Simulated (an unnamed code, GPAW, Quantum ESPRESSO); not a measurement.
# ZrO2: valence-band photoemission, part 5 of 8

Wanted: projected DOS of ZrO2, weighted into photoemission and X-ray emission spectra, at several levels of theory.

unnamed code, Quantum ESPRESSO 7.5 and GPAW 26.7.0; DFT, LDA, plane-wave PAW, default files, scalar-relativistic (the session's first sound run).

So far. Step 3 (With PBEsol): At this level the gap is 3.32 eV on the path. Step 4 (The same cell in Quantum ESPRESSO): At this level the gap is 3.28 eV on the k-mesh of the self-consistent run, which can miss the band edges.

The database entry behind the starting cell differs from later determinations by our own check (about 0.5 % short), so it need not match the best structure at ambient conditions.

**6. Projected DOS and spectra**

Level of this step: DFT, LDA, plane waves, ultrasoft GBRV pseudopotentials, scalar-relativistic (Quantum ESPRESSO).

projwfc.x splits the states by atom and shell, which the spectra need, since each shell has its own cross section.

File projwfc.in:

```
&projwfc
  prefix = 'pes'
  outdir = './tmp'
  filpdos = 'pes'
  ngauss = 0
  degauss = 0.00735
  DeltaE = 0.05
  Emin = -16.95
  Emax = 25.05
/
```

The run is started by

```sh
$ OMP_NUM_THREADS=1 mpirun -n 2 projwfc.x -nk 2 -in projwfc.in > projwfc.out
```

The log of the run:

```text
[banner, memory and clock lines left out]
Program PROJWFC v.7.5 starts

          URL

     ./tmp/pes.save/

     IMPORTANT: XC functional enforced from input :
     Exchange-correlation= PZ
                           (   1   1   0   0   0   0   0)
     Any further DFT definition will be discarded
     Please, verify this is what you really want

     G-vector sticks info

     Check: negative core charge=   -0.000004

     negative rho (up, down):  6.490E-02 0.000E+00

     Gaussian broadening (read from input): ngauss,degauss=   0    0.007350

     Calling projwave ....

  Problem Sizes
  natomwfc =           21
  nbnd     =           22
  nkstot   =          104
  npwx     =          960
  nkb      =           44

     Atomic states used for projection
     (read from pseudopotential files):

     state #   1: atom   1 (Zr ), wfc  1 (l=0 m= 1)
     state #   2: atom   1 (Zr ), wfc  2 (l=1 m= 1)
     state #   3: atom   1 (Zr ), wfc  2 (l=1 m= 2)
     state #   4: atom   1 (Zr ), wfc  2 (l=1 m= 3)
     state #   5: atom   1 (Zr ), wfc  3 (l=2 m= 1)
     state #   6: atom   1 (Zr ), wfc  3 (l=2 m= 2)
     state #   7: atom   1 (Zr ), wfc  3 (l=2 m= 3)
     state #   8: atom   1 (Zr ), wfc  3 (l=2 m= 4)
     state #   9: atom   1 (Zr ), wfc  3 (l=2 m= 5)
     state #  10: atom   1 (Zr ), wfc  4 (l=0 m= 1)
     state #  11: atom   1 (Zr ), wfc  5 (l=1 m= 1)
     state #  12: atom   1 (Zr ), wfc  5 (l=1 m= 2)
     state #  13: atom   1 (Zr ), wfc  5 (l=1 m= 3)
     state #  14: atom   2 (O  ), wfc  1 (l=0 m= 1)
     state #  15: atom   2 (O  ), wfc  2 (l=1 m= 1)
     state #  16: atom   2 (O  ), wfc  2 (l=1 m= 2)
     state #  17: atom   2 (O  ), wfc  2 (l=1 m= 3)
     state #  18: atom   3 (O  ), wfc  1 (l=0 m= 1)
     state #  19: atom   3 (O  ), wfc  2 (l=1 m= 1)
     state #  20: atom   3 (O  ), wfc  2 (l=1 m= 2)
     state #  21: atom   3 (O  ), wfc  2 (l=1 m= 3)

 k =   0.0000000000  0.0000000000  0.0000000000
==== e(   1) =   -35.74179 eV ====
     psi = 0.950*[#   1]+0.047*[#  10]+0.002*[#  14]+0.002*[#  18]
    |psi|^2 = 1.000
==== e(   2) =   -13.62633 eV ====
     psi = 0.323*[#   2]+0.323*[#   3]+0.323*[#   4]+0.007*[#  11]+0.007*[#  12]
          +0.007*[#  13]+0.001*[#  15]+0.001*[#  16]+0.001*[#  17]+0.001*[#  19]
          +0.001*[#  20]+0.001*[#  21]
    |psi|^2 = 1.000
==== e(   3) =   -13.62633 eV ====
     psi = 0.323*[#   2]+0.323*[#   3]+0.323*[#   4]+0.007*[#  11]+0.007*[#  12]
          +0.007*[#  13]+0.001*[#  15]+0.001*[#  16]+0.001*[#  17]+0.001*[#  19]
          +0.001*[#  20]+0.001*[#  21]
    |psi|^2 = 1.000
==== e(   4) =   -13.62633 eV ====
     psi = 0.323*[#   2]+0.323*[#   3]+0.323*[#   4]+0.007*[#  11]+0.007*[#  12]
          +0.007*[#  13]+0.001*[#  15]+0.001*[#  16]+0.001*[#  17]+0.001*[#  19]
          +0.001*[#  20]+0.001*[#  21]
    |psi|^2 = 1.000
==== e(   5) =    -5.89418 eV ====
     psi = 0.374*[#  10]+0.296*[#  14]+0.296*[#  18]+0.033*[#   1]
    |psi|^2 = 0.999
==== e(   6) =    -3.16113 eV ====
     psi = 0.498*[#  14]+0.498*[#  18]
    |psi|^2 = 0.996
==== e(   7) =     6.72804 eV ====
     psi = 0.120*[#   6]+0.120*[#   7]+0.120*[#   9]+0.107*[#  15]+0.107*[#  16]
          +0.107*[#  17]+0.107*[#  19]+0.107*[#  20]+0.107*[#  21]
    |psi|^2 = 1.000
==== e(   8) =     6.72804 eV ====
     psi = 0.120*[#   6]+0.120*[#   7]+0.120*[#   9]+0.107*[#  15]+0.107*[#  16]
          +0.107*[#  17]+0.107*[#  19]+0.107*[#  20]+0.107*[#  21]
    |psi|^2 = 1.000
==== e(   9) =     6.72804 eV ====
     psi = 0.120*[#   6]+0.120*[#   7]+0.120*[#   9]+0.107*[#  15]+0.107*[#  16]
          +0.107*[#  17]+0.107*[#  19]+0.107*[#  20]+0.107*[#  21]
    |psi|^2 = 1.000
==== e(  10) =    11.53384 eV ====
     psi = 0.163*[#  15]+0.163*[#  16]+0.163*[#  17]+0.163*[#  19]+0.163*[#  20]
          +0.163*[#  21]+0.003*[#   2]+0.003*[#   3]+0.003*[#   4]
    |psi|^2 = 0.989
==== e(  11) =    11.53384 eV ====
     psi = 0.163*[#  15]+0.163*[#  16]+0.163*[#  17]+0.163*[#  19]+0.163*[#  20]
          +0.163*[#  21]+0.003*[#   2]+0.003*[#   3]+0.003*[#   4]
    |psi|^2 = 0.989
==== e(  12) =    11.53384 eV ====
     psi = 0.163*[#  15]+0.163*[#  16]+0.163*[#  17]+0.163*[#  19]+0.163*[#  20]
          +0.163*[#  21]+0.003*[#   2]+0.003*[#   3]+0.003*[#   4]
    |psi|^2 = 0.989
==== e(  13) =    15.36481 eV ====
     psi = 0.497*[#   5]+0.497*[#   8]
    |psi|^2 = 0.995
==== e(  14) =    15.36481 eV ====
     psi = 0.497*[#   5]+0.497*[#   8]
    |psi|^2 = 0.995
==== e(  15) =    18.55465 eV ====
     psi = 0.560*[#  10]+0.191*[#  14]+0.191*[#  18]+0.017*[#   1]
    |psi|^2 = 0.958
==== e(  16) =    21.63100 eV ====
     psi = 0.209*[#   6]+0.209*[#   7]+0.209*[#   9]+0.059*[#  15]+0.059*[#  16]
          +0.059*[#  17]+0.059*[#  19]+0.059*[#  20]+0.059*[#  21]
    |psi|^2 = 0.979
[...]
psi = 0.209*[#   6]+0.209*[#   7]+0.209*[#   9]+0.059*[#  15]+0.059*[#  16]
          +0.059*[#  17]+0.059*[#  19]+0.059*[#  20]+0.059*[#  21]
[...]
psi = 0.209*[#   6]+0.209*[#   7]+0.209*[#   9]+0.059*[#  15]+0.059*[#  16]
          +0.059*[#  17]+0.059*[#  19]+0.059*[#  20]+0.059*[#  21]
[...]
psi = 0.301*[#  11]+0.301*[#  12]+0.301*[#  13]+0.006*[#   2]+0.006*[#   3]
          +0.006*[#   4]
[...]
psi = 0.301*[#  11]+0.301*[#  12]+0.301*[#  13]+0.006*[#   2]+0.006*[#   3]
          +0.006*[#   4]
[...]
psi = 0.301*[#  11]+0.301*[#  12]+0.301*[#  13]+0.006*[#   2]+0.006*[#   3]
          +0.006*[#   4]
[...]
psi = 0.015*[#  10]+0.010*[#  14]+0.010*[#  18]
[...]
k =   0.0505076272  0.0505076272 -0.0505076272
[...]
psi = 0.931*[#   1]+0.030*[#  10]+0.012*[#  11]+0.012*[#  12]+0.012*[#  13]
          +0.001*[#  14]+0.001*[#  18]
[...]
+0.004*[#  12]+0.004*[#  13]+0.002*[#  14]+0.002*[#  18]+0.001*[#  15]
          +0.001*[#  16]+0.001*[#  17]+0.001*[#  19]+0.001*[#  20]+0.001*[#  21]

[...]
+0.007*[#  13]+0.001*[#  15]+0.001*[#  16]+0.001*[#  17]+0.001*[#  19]
          +0.001*[#  20]+0.001*[#  21]
[...]
+0.007*[#  13]+0.001*[#  15]+0.001*[#  16]+0.001*[#  17]+0.001*[#  19]
          +0.001*[#  20]+0.001*[#  21]
[...]
+0.013*[#  12]+0.013*[#  13]+0.002*[#   2]+0.002*[#   3]+0.002*[#   4]

[...]
+0.107*[#  17]+0.107*[#  19]+0.107*[#  20]+0.107*[#  21]
[...]
+0.107*[#  17]+0.107*[#  19]+0.107*[#  20]+0.107*[#  21]
[...]
+0.108*[#  17]+0.108*[#  19]+0.108*[#  20]+0.108*[#  21]+0.004*[#  14]
          +0.004*[#  18]
[...]
+0.003*[#  20]+0.003*[#  21]+0.001*[#  14]+0.001*[#  18]
[...]
+0.001*[#  13]
[...]
k =   0.1010152545  0.1010152545 -0.1010152545
[...]
+0.002*[#  20]+0.002*[#  21]
[...]
+0.002*[#  20]+0.002*[#  21]
[...]
+0.002*[#  20]+0.002*[#  21]
[...]
+0.108*[#  17]+0.108*[#  19]+0.108*[#  20]+0.108*[#  21]
[...]
+0.108*[#  17]+0.108*[#  19]+0.108*[#  20]+0.108*[#  21]
[...]
+0.001*[#   3]+0.001*[#   4]
[...]
+0.002*[#   4]
[...]
+0.003*[#   4]
[...]
+0.003*[#   4]
[...]
+0.013*[#  19]+0.013*[#  20]+0.013*[#  21]
[...]
+0.013*[#  19]+0.013*[#  20]+0.013*[#  21]
[...]
+0.011*[#  21]
[...]
+0.007*[#  12]+0.007*[#  13]
[...]
+0.007*[#  12]+0.007*[#  13]
[...]
+0.005*[#  18]+0.003*[#   2]+0.003*[#   3]+0.003*[#   4]
[...]
k =   0.1515228817  0.1515228817 -0.1515228817
[...]
psi = 0.875*[#   1]+0.040*[#  11]+0.040*[#  12]+0.040*[#  13]
[...]
+0.002*[#  20]+0.002*[#  21]
[...]
+0.002*[#  20]+0.002*[#  21]
[...]
+0.005*[#   6]+0.005*[#   7]+0.005*[#   9]
[...]
+0.002*[#  13]
[...]
+0.004*[#   8]+0.001*[#  11]+0.001*[#  12]+0.001*[#  13]
[...]
+0.001*[#   4]
[...]
+0.004*[#   9]
[...]
+0.004*[#   9]
[...]
+0.016*[#  21]
[...]
psi = 0.022*[#  11]+0.022*[#  12]+0.022*[#  13]
[...]
k =   0.2020305089  0.2020305089 -0.2020305089
[...]
+0.013*[#   2]+0.013*[#   3]+0.013*[#   4]
[...]
+0.008*[#   4]+0.001*[#  10]+0.001*[#   1]
[...]
+0.005*[#  11]+0.005*[#  12]+0.005*[#  13]
[...]
k =   0.2525381361  0.2525381361 -0.2525381361
[...]
+0.015*[#   9]+0.002*[#  10]+0.002*[#   1]
[...]
+0.004*[#  11]+0.004*[#  12]+0.004*[#  13]
[...]
k =   0.3030457634  0.3030457634 -0.3030457634
[...]
+0.002*[#   6]+0.002*[#   7]+0.002*[#   9]
[...]
k =  -0.3535533906 -0.3535533906  0.3535533906
[...]
+0.001*[#  19]+0.001*[#  20]+0.001*[#  21]
[...]
+0.031*[#   2]+0.031*[#   3]+0.031*[#   4]
[...]
+0.001*[#   6]+0.001*[#   7]+0.001*[#   9]
[...]
psi = 0.004*[#   6]+0.004*[#   7]+0.004*[#   9]
[...]
k =   0.1010152545 -0.0000000000  0.0000000000
[...]
psi = 0.497*[#   5]+0.497*[#   8]
[...]
k =   0.1515228817  0.0505076272 -0.0505076272
[...]
k =   0.2020305089  0.1010152545 -0.1010152545
[...]
psi = 0.877*[#   1]+0.039*[#  11]+0.039*[#  12]+0.039*[#  13]
[...]
k =   0.2525381361  0.1515228817 -0.1515228817
[...]
k =   0.3030457634  0.2020305089 -0.2020305089
[...]
k =   0.3535533906  0.2525381361 -0.2525381361
[...]
k =  -0.3030457634 -0.4040610178  0.4040610178
[...]
k =  -0.2525381361 -0.3535533906  0.3535533906
[...]
k =  -0.2020305089 -0.3030457634  0.3030457634
[...]
[... cut ...]
[...]
k =  -0.2020305089 -0.4040610178  0.6060915267
[...]
+0.003*[#  21]+0.001*[#   6]+0.001*[#   7]+0.001*[#   9]
[...]
+0.021*[#   4]+0.002*[#  10]
[...]
+0.002*[#   3]+0.002*[#   4]
[...]
+0.011*[#   9]+0.008*[#  10]+0.001*[#  14]+0.001*[#  18]
[...]
+0.015*[#  13]+0.001*[#   1]
[...]
+0.002*[#  18]
[...]
+0.004*[#   5]+0.004*[#   8]+0.002*[#  10]
[...]
+0.016*[#  20]+0.016*[#  21]+0.010*[#   1]
[...]
+0.005*[#   4]+0.002*[#   6]+0.002*[#   7]+0.002*[#   9]
[...]
+0.004*[#  18]
[...]
+0.002*[#  21]
[...]
k =  -0.1515228817 -0.3535533906  0.5555838995
[...]
+0.004*[#  21]+0.002*[#   6]+0.002*[#   7]+0.002*[#   9]
[...]
+0.003*[#   7]+0.003*[#   9]
[...]
+0.005*[#  20]+0.005*[#  21]
[...]
+0.011*[#   3]+0.011*[#   4]+0.004*[#   1]
[...]
+0.023*[#   4]
[...]
+0.009*[#   3]+0.009*[#   4]
[...]
+0.001*[#   2]+0.001*[#   3]+0.001*[#   4]
[...]
+0.002*[#   1]+0.001*[#  14]+0.001*[#  18]
[...]
+0.004*[#   3]+0.004*[#   4]
[...]
+0.002*[#   2]+0.002*[#   3]+0.002*[#   4]
[...]
+0.001*[#   3]+0.001*[#   4]
[...]
+0.002*[#  13]
[...]
+0.010*[#  21]+0.006*[#  10]+0.003*[#  14]+0.003*[#  18]
[...]
+0.001*[#   2]+0.001*[#   3]+0.001*[#   4]
    |psi|^2 = 0.989
==== e(  16) =    19.32504 eV ====
     psi = 0.190*[#   6]+0.190*[#   7]+0.190*[#   9]+0.049*[#  14]+0.049*[#  18]
[...]
+0.014*[#  13]
    |psi|^2 = 0.969
==== e(  17) =    20.03746 eV ====
     psi = 0.227*[#   6]+0.227*[#   7]+0.227*[#   9]+0.046*[#  15]+0.046*[#  16]
          +0.046*[#  17]+0.046*[#  19]+0.046*[#  20]+0.046*[#  21]+0.010*[#   5]
          +0.010*[#   8]+0.002*[#  11]+0.002*[#  12]+0.002*[#  13]
    |psi|^2 = 0.987
==== e(  18) =    22.91629 eV ====
     psi = 0.192*[#  11]+0.192*[#  12]+0.192*[#  13]+0.026*[#   6]+0.026*[#   7]
          +0.026*[#   9]+0.019*[#  15]+0.019*[#  16]+0.019*[#  17]+0.019*[#  19]
          +0.019*[#  20]+0.019*[#  21]+0.018*[#  14]+0.018*[#  18]+0.005*[#   5]
          +0.005*[#   8]
    |psi|^2 = 0.810
==== e(  19) =    26.72022 eV ====
     psi = 0.527*[#  10]+0.087*[#  11]+0.087*[#  12]+0.087*[#  13]+0.027*[#  14]
          +0.027*[#  18]+0.018*[#  15]+0.018*[#  16]+0.018*[#  17]+0.018*[#  19]
          +0.018*[#  20]+0.018*[#  21]+0.007*[#   1]
    |psi|^2 = 0.961
==== e(  20) =    29.48074 eV ====
     psi = 0.160*[#  11]+0.160*[#  12]+0.160*[#  13]+0.008*[#  14]+0.008*[#  18]
          +0.005*[#  15]+0.005*[#  16]+0.005*[#  17]+0.005*[#  19]+0.005*[#  20]
          +0.005*[#  21]+0.004*[#   2]+0.004*[#   3]+0.004*[#   4]
    |psi|^2 = 0.537
==== e(  21) =    29.57990 eV ====
     psi = 0.262*[#  10]+0.163*[#  11]+0.163*[#  12]+0.163*[#  13]+0.032*[#   1]
          +0.006*[#  15]+0.006*[#  16]+0.006*[#  17]+0.006*[#  19]+0.006*[#  20]
          +0.006*[#  21]+0.004*[#   2]+0.004*[#   3]+0.004*[#   4]+0.003*[#  14]
          +0.003*[#  18]+0.002*[#   6]+0.002*[#   7]+0.002*[#   9]
    |psi|^2 = 0.845
==== e(  22) =    31.66040 eV ====
     psi = 0.026*[#  11]+0.026*[#  12]+0.026*[#  13]+0.002*[#  15]+0.002*[#  16]
          +0.002*[#  17]+0.002*[#  19]+0.002*[#  20]+0.002*[#  21]+0.002*[#  14]
          +0.002*[#  18]
    |psi|^2 = 0.095

 k =  -0.2020305089 -0.5050762723  0.7071067812
==== e(   1) =   -35.68349 eV ====
     psi = 0.905*[#   1]+0.020*[#  10]+0.019*[#  11]+0.019*[#  12]+0.019*[#  13]
          +0.003*[#  15]+0.003*[#  16]+0.003*[#  17]+0.003*[#
```

Numbers from this step:

```yaml
gap_from_the_dos_mesh: 3.284 eV
share_of_occupied_states_in_no_projected_shell: 0.002 of the occupied states in the window
```

Simulated valence spectra by photon energy, shown to 13 eV, since a deeper line would dwarf them at some energies; the 100 % can be that line's tail at the edge; this run's widths, added to any smearing of the DOS itself: Gaussian 0.6 eV, Lorentzian 0.2 eV plus 0.05 an eV of depth. Table of intensity by binding energy, zero at the valence-band maximum; values in % of the maximum within 13 eV:

```
binding energy (eV)  21.2 eV  40.8 eV  400 eV  1486.7 eV  8047.8 eV
                  0     18.2     19.2    17.7       11.0       12.5
                  2     72.3     70.5    77.1       60.3       67.4
                  4     81.5     70.8    91.5       85.9       99.6
                  6     13.1     10.7    16.5       19.0       29.1
                  8     1.41     1.43    3.52       6.43       15.6
                 10    0.592    0.861    3.75       7.92       20.7
                 12        -    0.908    6.45       13.3       34.1
```

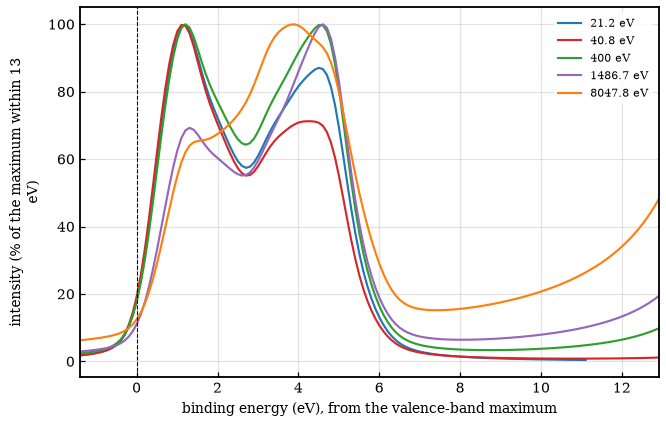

Intensity against binding energy.

Maxima picked by a test of local sharpness, so broad peaks and shoulders can be missing; peaks within 0.45 eV of a curve's cut are left out. Valence peaks, by row:

```
photon energy (eV)  binding energy (eV)  height (% of the maximum within 13 eV)  main shell  its share (%)
              21.2                4.531                                    87.1        O 2p          61.93
              21.2                1.181                                     100        O 2p          85.44
              40.8                25.98                                   65.58       Zr 4p          96.11
              40.8                16.13                                   18.93        O 2s          80.28
              40.8                4.231                                   71.23        O 2p          86.65
              40.8                1.131                                     100        O 2p          95.19
               400                25.98                                   306.8       Zr 4p          96.69
               400                16.13                                   232.7        O 2s           92.2
               400                4.531                                    99.9       Zr 4d          49.66
               400                1.231                                     100        O 2p          72.16
              1487                25.98                                    1352       Zr 4p          98.83
              1487                16.13                                   394.8        O 2s          90.49
              1487                4.581                                     100       Zr 4d          73.35
              1487                1.331                                   69.29       Zr 4d          47.62
              8048                25.98                                    4549       Zr 4p          99.19
              8048                16.13                                   866.5        O 2s          90.43
              8048                3.881                                     100       Zr 5s          38.65
```

Spectra as before, but with a recipe of its own (widths, and in some runs the light), which changes peak heights and what is resolved: Gaussian 0.6 eV, Lorentzian 0.2 eV plus 0.05 times the binding energy, linear light, analyser at 0°, Fermi edge at 77 K; some photon energies differ too.

(Part 5 of 8 ends here.)

[Logs are printed without paths, hosts, clocks, repeated set-up lines and the standing remarks that a program may print on its own settings, such as how far it seeks lower states.]

[Hosts, paths, dates, database ids (printed as entryN), source tags and the programs' standing remarks are cut or masked in the printed files.]

[Maps of the electrostatic potential energy from the unnamed code leave out the sawtooth potential of an applied field or a dipole correction, so their vacuum need not be flat; work functions include it.]

[Peak lists hold at most the 14 tallest peaks of each spectrum; further lines can be left out.]
